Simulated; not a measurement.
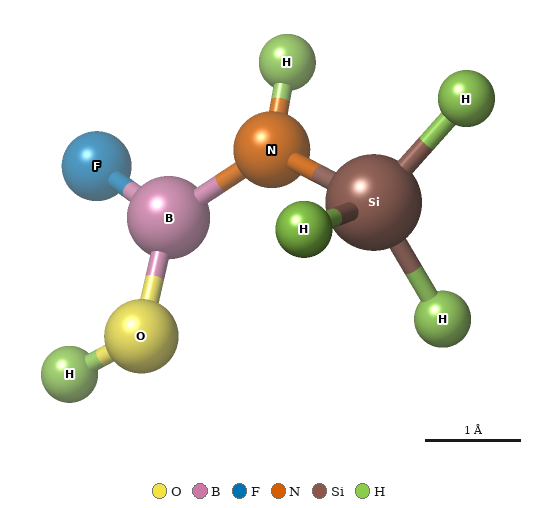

*The structure (ball-and-stick view, seen at a tilt).*

Bond lengths as drawn: B–F 1.34 Å, B–N 1.41 Å, B–O 1.36 Å, H–N 1.01 Å, H–O 0.96 Å, H–Si 1.48 to 1.49 Å and N–Si 1.74 Å.

**Run report: BSiNH5OF (charge −3), single-point calculation**

System: BSiNH5OF, charge −3, multiplicity 2.
Method: UKS SPW92/aug-cc-pVTZ.

Some settings of this run were made unusual or wrong on purpose. The geometry comes from this level: PBE0-D4/def2-TZVP.

## Input file
```yaml
crystal:
  periodic: [false, false, false]
  atoms:
    - {symbol: O, position_ang: [-1.683914, 0.189177, 0.691169]}
    - {symbol: B, position_ang: [-0.599774, 1.002233, 0.553597]}
    - {symbol: F, position_ang: [-0.659096, 2.271890, 0.988531]}
    - {symbol: N, position_ang: [0.576550, 0.505986, -0.043660]}
    - {symbol: Si, position_ang: [0.814411, -1.103909, -0.656373]}
    - {symbol: H, position_ang: [-2.431770, 0.620989, 1.108511]}
    - {symbol: H, position_ang: [1.345384, 1.152746, -0.118461]}
    - {symbol: H, position_ang: [-0.138698, -1.416144, -1.750713]}
    - {symbol: H, position_ang: [0.657127, -2.121203, 0.413085]}
    - {symbol: H, position_ang: [2.202880, -1.152866, -1.182684]}
basis:
  gaussian: {orbitals: aug-cc-pVTZ}
total_charge: -3
magnetization: {spin_polarized: true, initial_magnetization: 1}
hamiltonian: {xc: {name: SPW92}}
scf: {lower_state_search: full}
```

Run on 4 threads of AMD EPYC, 23 GiB of memory available, shared host.

Launched with:
```bash
dft run in.yaml --threads 4 --pin off --events-out ev --progress --plain --max-ram 10444MiB
```

## What the program printed
```
Functional definition: SPW92
  name "SPW92"
  cite "Dirac, Proc. Camb. Phil. Soc. 26, 376 (1930) doi:10.1017/S0305004100016108"
  cite "Slater, Phys. Rev. 81, 385 (1951) doi:10.1103/PhysRev.81.385"
  cite "Perdew & Wang, Phys. Rev. B 45, 13244 (1992) doi:10.1103/PhysRevB.45.13244"
  exchange = slater_x
  correlation = pw_c
1519 factors; their error is unknown
mean field evaluation 1: about -14291.0330 eV, gradient 1.9e2 eV
mean field evaluation 2: about -12766.6024 eV, gradient 6.6e2 eV
mean field evaluation 4: about -14293.6186 eV, gradient 3.1e2 eV
mean field evaluation 8: about -14570.6254 eV, gradient 2.1e2 eV
mean field evaluation 16: about -14806.2773 eV, gradient 1.4e0 eV
mean field evaluation 32: about -14806.3364 eV, gradient 2.8e-5 eV
mean field evaluation 64: about -14806.3118 eV, gradient 9.9e-2 eV
mean field evaluation 96: about -14805.6658 eV, gradient 8.4e-1 eV
mean field evaluation 128: about -14806.3083 eV, gradient 1.6e-1 eV
mean field evaluation 160: about -14375.6906 eV, gradient 1.8e2 eV
mean field evaluation 192: about -14749.6249 eV, gradient 9.3e1 eV
mean field evaluation 224: about -14806.3356 eV, gradient 5.1e-2 eV
mean field evaluation 256: about -14799.9636 eV, gradient 3.4e1 eV
mean field evaluation 288: about -14806.3364 eV, gradient 4.7e-4 eV
mean field evaluation 320: about -14806.3363 eV, gradient 3.2e-2 eV
mean field evaluation 352: about -14801.0316 eV, gradient 3.0e1 eV
mean field evaluation 384: about -14806.3364 eV, gradient 6.5e-4 eV
a density is far from that of the atoms, so the factors are made again for it
2120 factors; integrals over basis functions are off by at most 1.1e-3 eV
mean field -14806.33563393 eV, -544.1227984523 hartree, gradient 7.6e-6 eV, S^2 0.975948; 0 other end points of the search recorded, 0 dependent functions left out
reference -14806.33565743 eV, -544.1227993156 hartree; 26, 25 occupied and 323, 324 virtual orbitals, 2120 factors
Total energy: -14806.33565743 eV, -544.1227993156 hartree
```

## What the run reported

```tsv
quantity	value
outcome	converged
total energy	−14806.3357 eV
⟨S²⟩	0.976
SCF solution under orbital rotations	stable
wall time	62 s (CPU time 3.5 min)
peak memory	2.1 GiB
```

## Diagnosis

This input holds a deliberate fault: charge. The program still converged, but the numbers can't be taken as results for the intended system. ⟨S²⟩ is 0.98 against 0.75 for a pure state: the solution is spin-contaminated.
